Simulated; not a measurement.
# CH₅BOS: nudged elastic band

System: CH₅BOS.
Method: RKS PBE0-D4/def2-SVP.

Figures and captions count atoms from 1; the log counts them from 0 in places.

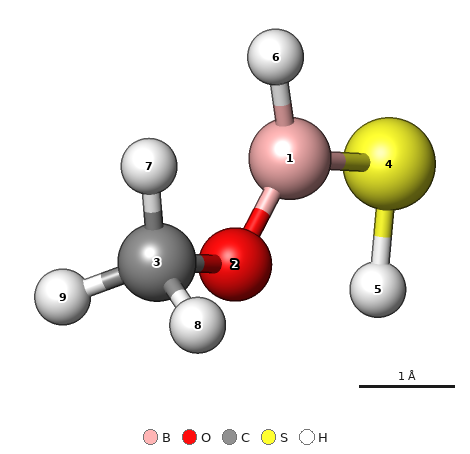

Figure 1. The starting structure (ball-and-stick view, seen at a tilt; atoms are numbered from 1 in the order of the input). Bond lengths as drawn: B–H 1.20 Å, B–O 1.34 Å, B–S 1.80 Å, C–H 1.09 Å, C–O 1.41 Å and H–S 1.34 Å.

## The input
```yaml
crystal:
  periodic: [false, false, false]
  atoms:
    - {symbol: B, position_ang: [-0.852970, -0.456684, 0.375048]}
    - {symbol: O, position_ang: [0.072374, 0.466680, 0.059872]}
    - {symbol: C, position_ang: [1.241333, 0.130667, -0.660831]}
    - {symbol: S, position_ang: [-2.334660, -0.002388, 1.294297]}
    - {symbol: H, position_ang: [-2.042083, 1.304232, 1.415150]}
    - {symbol: H, position_ang: [-0.734173, -1.607784, 0.061395]}
    - {symbol: H, position_ang: [1.267352, -0.934606, -0.905018]}
    - {symbol: H, position_ang: [2.114481, 0.385287, -0.056939]}
    - {symbol: H, position_ang: [1.268248, 0.714497, -1.583074]}
basis:
  gaussian: {orbitals: def2-SVP}
hamiltonian: {xc: pbe0, dispersion: d4}
neb:
  images: 5
  climbing: true
  max_iterations: 40
  initial_path: idpp
  final_atoms:
    - {symbol: B, position_ang: [-1.116547, -0.727684, 0.604984]}
    - {symbol: O, position_ang: [-0.395818, 0.364298, -0.272873]}
    - {symbol: C, position_ang: [1.014074, 0.282057, -0.569663]}
    - {symbol: S, position_ang: [-2.117318, -0.056352, 1.773039]}
    - {symbol: H, position_ang: [-0.661420, 1.179517, 0.200650]}
    - {symbol: H, position_ang: [-0.753610, -1.794177, 0.211140]}
    - {symbol: H, position_ang: [1.176612, -0.700780, -1.003549]}
    - {symbol: H, position_ang: [1.595437, 0.392870, 0.345886]}
    - {symbol: H, position_ang: [1.258491, 1.060150, -1.289716]}
```

Machine: 4 threads of Arm Neoverse V1, 23 GiB of memory available, shared host.

Launch command:
```bash
dft run in.yaml --threads 4 --pin off --events-out ev --progress --plain --max-ram 9574MiB
```

## Output
```
Functional definition: PBE0
  name "PBE0"
  cite "Adamo & Barone, J. Chem. Phys. 110, 6158 (1999) doi:10.1063/1.478522"
  cite "Perdew, Burke & Ernzerhof, Phys. Rev. Lett. 77, 3865 (1996) doi:10.1103/PhysRevLett.77.3865"
  parent pbe
  parameter a = 0.25
  parameter kappa = 0.804
  parameter beta = 0.06672455060314922
  exchange = (1 - a)*pbe_x(kappa = kappa, mu = beta*pi^2/3) + a*exact_x
  correlation = pbe_c(beta = beta)
917 factors; integrals over basis functions are off by at most 3.6e-4 eV
mean field evaluation 1: about -14661.2101 eV, gradient 3.8e1 eV
mean field evaluation 2: about -14658.2951 eV, gradient 5.5e1 eV
mean field evaluation 4: about -14664.3697 eV, gradient 1.8e0 eV
mean field evaluation 8: about -14664.4198 eV, gradient 1.4e-1 eV
mean field evaluation 16: about -14664.4198 eV, gradient 5.7e-5 eV
mean field -14664.41982090 eV, -538.9074885172 hartree, gradient 5.7e-5 eV, S^2 0.000000; 0 other end points of the search recorded, 0 dependent functions left out
the calculation of the forces begins
reference -14664.41984552 eV, -538.9074894220 hartree; 20, 20 occupied and 65, 65 virtual orbitals, 917 factors
919 factors; integrals over basis functions are off by at most 8.0e-4 eV
mean field evaluation 32: about -14662.7699 eV, gradient 8.9e-5 eV
mean field -14662.76986256 eV, -538.8468536669 hartree, gradient 8.9e-5 eV, S^2 0.000000; 0 other end points of the search recorded, 0 dependent functions left out
[... from here on the field's lines of each further geometry are left out, up to the last ...]
WARN: NEB end point (image 0): max|allowed force component| = 4.504e-1 eV/Å (the criterion of neb.relax_end_points is 1.000e-2). That is over neb.f_tol: it is no minimum, so the barrier can be far off. Relax it first
WARN: NEB end point (image 6): max|allowed force component| = 4.965e-1 eV/Å (the criterion of neb.relax_end_points is 1.000e-2). That is over neb.f_tol: it is no minimum, so the barrier can be far off. Relax it first
NEB iter   1: max|band force component| = 3.724e0 eV/Å  barrier→ = 2.7240 eV  barrier← = 1.0776 eV  Δτ_max = 0.2000 Å  (182 SCF iters)
NEB iter   2: max|band force component| = 2.819e0 eV/Å  barrier→ = 1.8656 eV  barrier← = 0.2193 eV  Δτ_max = 0.1996 Å  (147 SCF iters)
NEB iter   3: max|band force component| = 1.007e1 eV/Å  barrier→ = 1.7886 eV  barrier← = 0.1422 eV  Δτ_max = 0.0996 Å  (156 SCF iters)
NEB iter   4: max|band force component| = 3.770e0 eV/Å  barrier→ = 1.8148 eV  barrier← = 0.1685 eV  Δτ_max = 0.0983 Å  (140 SCF iters)
NEB iter   5: max|band force component| = 1.538e0 eV/Å  barrier→ = 1.7757 eV  barrier← = 0.1294 eV  Δτ_max = 0.0707 Å  (146 SCF iters)
NEB iter   6: max|band force component| = 2.908e-1 eV/Å  barrier→ = 1.7608 eV  barrier← = 0.1144 eV  CI = image 5  Δτ_max = 0.1719 Å  (148 SCF iters)
NEB iter   7: max|band force component| = 5.818e-1 eV/Å  barrier→ = 1.8721 eV  barrier← = 0.2258 eV  CI = image 5  Δτ_max = 0.0862 Å  (148 SCF iters)
NEB iter   8: max|band force component| = 2.924e-1 eV/Å  barrier→ = 1.8267 eV  barrier← = 0.1803 eV  CI = image 5  Δτ_max = 0.0527 Å  (146 SCF iters)
NEB iter   9: max|band force component| = 1.254e-1 eV/Å  barrier→ = 1.8176 eV  barrier← = 0.1713 eV  CI = image 5  Δτ_max = 0.0329 Å  (144 SCF iters)
NEB iter  10: max|band force component| = 7.538e-2 eV/Å  barrier→ = 1.8178 eV  barrier← = 0.1715 eV  CI = image 5  Δτ_max = 0.0109 Å  (152 SCF iters)
NEB iter  11: max|band force component| = 5.364e-2 eV/Å  barrier→ = 1.8174 eV  barrier← = 0.1711 eV  CI = image 5  Δτ_max = 0.0054 Å  (132 SCF iters)
NEB iter  12: max|band force component| = 2.153e-2 eV/Å  barrier→ = 1.8172 eV  barrier← = 0.1709 eV  CI = image 5  Δτ_max = 0.0134 Å  (114 SCF iters)
NEB iter  13: max|band force component| = 5.405e-2 eV/Å  barrier→ = 1.8169 eV  barrier← = 0.1706 eV  CI = image 5  Δτ_max = 0.0175 Å  (32 SCF iters)
NEB iter  14: max|band force component| = 6.657e-2 eV/Å  barrier→ = 1.8167 eV  barrier← = 0.1704 eV  CI = image 5  Δτ_max = 0.0087 Å  (124 SCF iters)
NEB iter  15: max|band force component| = 7.547e-2 eV/Å  barrier→ = 1.8166 eV  barrier← = 0.1703 eV  CI = image 5  Δτ_max = 0.0044 Å  (112 SCF iters)
the calculation of the forces begins
reference -14662.61213710 eV, -538.8410573630 hartree; 20, 20 occupied and 65, 65 virtual orbitals, 919 factors
these checks for a lower state are left out or cut short: stability, starts, cluster_reference, orbital_swaps, neighbouring_geometries, increment
919 factors; integrals over basis functions are off by at most 7.6e-4 eV
mean field evaluation 896: about -14662.7357 eV, gradient 1.9e-1 eV
mean field -14662.73581220 eV, -538.8456023392 hartree, gradient 2.1e-6 eV, S^2 0.000000; 0 other end points of the search recorded, 0 dependent functions left out
the calculation of the forces begins
reference -14662.73583598 eV, -538.8456032131 hartree; 20, 20 occupied and 65, 65 virtual orbitals, 919 factors
NEB iter  16: max|band force component| = 4.912e-2 eV/Å  barrier→ = 1.8165 eV  barrier← = 0.1702 eV  CI = image 5  CI's point: of a kind that is not told: the force calls were inconclusive, a negative curvature could not be distinguished from the path's own, the only one lies far off the path, or fixed occupations may fill a level only in part  Δτ_max = 0.0000 Å  (935 SCF iters)
```

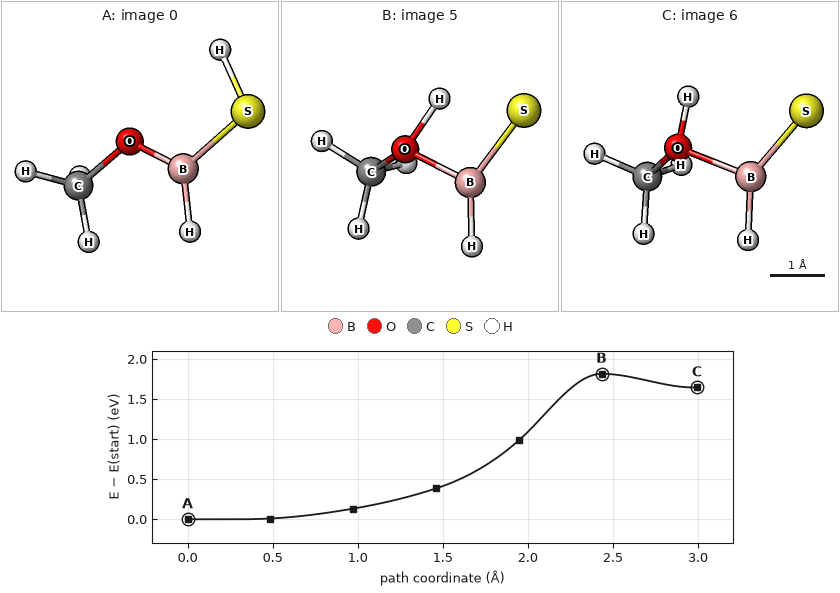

Figure 2. Images of the last band (counted from 0; ball-and-stick, seen at a tilt) above the energy along the path; the line is a cubic interpolation that uses the forces. The highest image is number 5, 1.817 eV above the start and 0.170 eV above the end (the climbing image); the end lies 1.646 eV above the start. The path is 2.99 Å long. The band converged in 16 iterations. The end points carry forces over 0.1 eV/Å, so they aren't fully relaxed minima and the barriers are approximate.

```
Total energy: -14662.72513941 eV, -538.8452101214 hartree
Atom 0 at    -0.999715    -0.864056     0.450913 Å, force    -0.007876    -0.008113     0.009399 eV/Å
Atom 1 at    -0.389069     0.298089    -0.251965 Å, force    -0.006845     0.009988    -0.009360 eV/Å
Atom 2 at     0.996227     0.425861    -0.562436 Å, force     0.013408    -0.001284     0.001902 eV/Å
Atom 3 at    -1.989807    -0.130578     1.658450 Å, force     0.005879     0.000470    -0.003869 eV/Å
Atom 4 at    -0.962556     0.864418     0.579248 Å, force    -0.002775    -0.002498     0.003478 eV/Å
Atom 5 at    -0.687146    -1.962741     0.075113 Å, force     0.000229     0.000327    -0.000435 eV/Å
Atom 6 at     1.304617    -0.453942    -1.142458 Å, force    -0.000201    -0.000134     0.000135 eV/Å
Atom 7 at     1.594750     0.491180     0.359075 Å, force    -0.001248     0.000328    -0.000674 eV/Å
Atom 8 at     1.132602     1.331670    -1.166038 Å, force    -0.000570     0.000918    -0.000576 eV/Å
Dipole moment:     0.816753     0.233013    -0.541896 e Å
```

## The last band as extended XYZ (Å, eV, eV/Å)
```
9
Properties=species:S:1:pos:R:3:forces:R:3 image=0 energy=-14664.54164
B    -0.8530   -0.4567    0.3750   -0.0354   0.2528   0.0707
O     0.0724    0.4667    0.0599    0.1440  -0.0766  -0.0949
C     1.2413    0.1307   -0.6608   -0.4504   0.1595   0.2816
S    -2.3347   -0.0024    1.2943   -0.0705  -0.1768   0.0032
H    -2.0421    1.3042    1.4151    0.0521   0.1940   0.0118
H    -0.7342   -1.6078    0.0614    0.0170  -0.2877  -0.0710
H     1.2674   -0.9346   -0.9050    0.0279  -0.2763  -0.0752
H     2.1145    0.3853   -0.0569    0.2685   0.0635   0.1348
H     1.2682    0.7145   -1.5831    0.0468   0.1477  -0.2609
9
Properties=species:S:1:pos:R:3:forces:R:3 image=1 energy=-14664.53144
B    -0.8519   -0.5257    0.4031    0.0123   0.0218   0.0087
O    -0.0303    0.4304   -0.0677    0.0318   0.0262   0.0441
C     1.2029    0.1742   -0.6862    0.0119  -0.0053  -0.0012
S    -2.2852   -0.0262    1.3763   -0.0248  -0.0185  -0.0226
H    -1.9939    1.2930    1.3137   -0.0619  -0.0022   0.0267
H    -0.6676   -1.7077    0.2111    0.0167   0.0250  -0.0140
H     1.2506   -0.8364   -1.1239   -0.0284  -0.0151   0.0103
H     2.0131    0.2791    0.0529    0.0438  -0.0095  -0.0315
H     1.3622    0.9191   -1.4795   -0.0014  -0.0223  -0.0205
9
Properties=species:S:1:pos:R:3:forces:R:3 image=2 energy=-14664.40841
B    -0.8904   -0.6261    0.3657    0.0217   0.0515   0.0039
O    -0.1597    0.3378   -0.2301    0.0670   0.0838   0.0840
C     1.1581    0.2256   -0.6824    0.0434  -0.0262  -0.0185
S    -2.1849   -0.0230    1.4655   -0.0888  -0.0666  -0.0484
H    -1.7738    1.2488    1.2526   -0.2141   0.0341   0.1309
H    -0.7069   -1.8151    0.2183    0.0611   0.0584  -0.0004
H     1.3630   -0.7337   -1.1852   -0.0445  -0.0501  -0.0130
H     1.8426    0.3325    0.1749    0.1133  -0.0306  -0.0742
H     1.3519    1.0531   -1.3794    0.0409  -0.0543  -0.0643
9
Properties=species:S:1:pos:R:3:forces:R:3 image=3 energy=-14664.15661
B    -0.9195   -0.7208    0.3410    0.0742   0.0631  -0.0346
O    -0.2557    0.2508   -0.3325    0.0689   0.0459  -0.0263
C     1.0989    0.2844   -0.6531    0.0968  -0.0660  -0.0685
S    -2.0578   -0.0100    1.5404   -0.1220  -0.1252  -0.0699
H    -1.5128    1.1562    1.1155   -0.4538   0.2286   0.4153
H    -0.7465   -1.9089    0.1837    0.0500   0.0425   0.0409
H     1.4261   -0.6186   -1.1909    0.0848  -0.0738  -0.0637
H     1.6931    0.3935    0.2708    0.1126  -0.0416  -0.0966
H     1.2741    1.1734   -1.2750    0.0887  -0.0736  -0.0966
9
Properties=species:S:1:pos:R:3:forces:R:3 image=4 energy=-14663.55713
B    -0.9456   -0.7918    0.3667    0.3068   0.1581  -0.3435
O    -0.3238    0.2370   -0.3259    0.1907  -0.2552  -0.3125
C     1.0347    0.3527   -0.6035    0.1566  -0.1710  -0.1606
S    -1.9706   -0.0015    1.5935    0.1256   0.2380  -0.2561
H    -1.2340    0.9682    0.8748   -1.2090   0.3042   1.2837
H    -0.7405   -1.9542    0.1221   -0.0127  -0.0442   0.1155
H     1.3778   -0.5229   -1.1671    0.3391  -0.0993  -0.1438
H     1.6152    0.4448    0.3335    0.0359  -0.0410  -0.1105
H     1.1867    1.2676   -1.1943    0.0671  -0.0896  -0.0721
9
Properties=species:S:1:pos:R:3:forces:R:3 image=5 energy=-14662.72512
B    -0.9997   -0.8641    0.4509   -0.0079  -0.0081   0.0094
O    -0.3891    0.2981   -0.2520   -0.0068   0.0100  -0.0094
C     0.9962    0.4259   -0.5624    0.0134  -0.0013   0.0019
S    -1.9898   -0.1306    1.6584    0.0059   0.0005  -0.0039
H    -0.9626    0.8644    0.5792   -0.0028  -0.0025   0.0035
H    -0.6871   -1.9627    0.0751    0.0002   0.0003  -0.0004
H     1.3046   -0.4539   -1.1425   -0.0002  -0.0001   0.0001
H     1.5947    0.4912    0.3591   -0.0012   0.0003  -0.0007
H     1.1326    1.3317   -1.1660   -0.0006   0.0009  -0.0006
9
Properties=species:S:1:pos:R:3:forces:R:3 image=6 energy=-14662.89532
B    -1.0187   -0.8992    0.5441   -0.1331   0.1458   0.0798
O    -0.4385    0.3451   -0.2291    0.3216  -0.0200  -0.1528
C     0.9644    0.4438   -0.5525   -0.4965  -0.0012   0.1205
S    -2.0552   -0.4576    1.7880   -0.0784   0.0477   0.1147
H    -0.7764    1.0763    0.3280   -0.1004   0.1024   0.0882
H    -0.5556   -1.8765    0.0395    0.1356  -0.2785  -0.1412
H     1.2185   -0.4682   -1.0857    0.0984  -0.2516  -0.1608
H     1.5534    0.5251    0.3613    0.1887   0.0181   0.2421
H     1.1079    1.3110   -1.1937    0.0641   0.2373  -0.1905
```

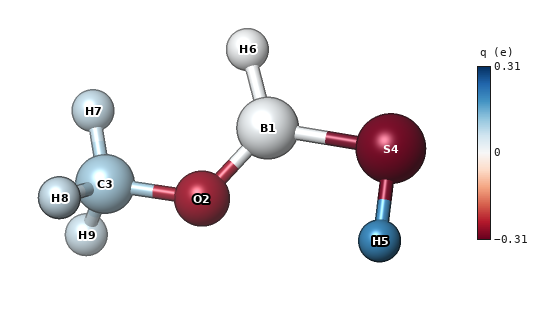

Figure 3. Mulliken charges, as the colour of each atom (ball-and-stick view, seen at a tilt; atoms are numbered from 1 in the order of the input). By element: B +0.02, O −0.26, C +0.11, S −0.29 and H +0.01 to +0.20 e.

## Results in brief

- outcome: converged
- highest image above the start: 1.817 eV
- highest image above the end: 0.170 eV
- dipole moment (one image of the band): 4.84 D
- wall time: 99 s (CPU time 6 min)
- peak memory: 0.42 GiB
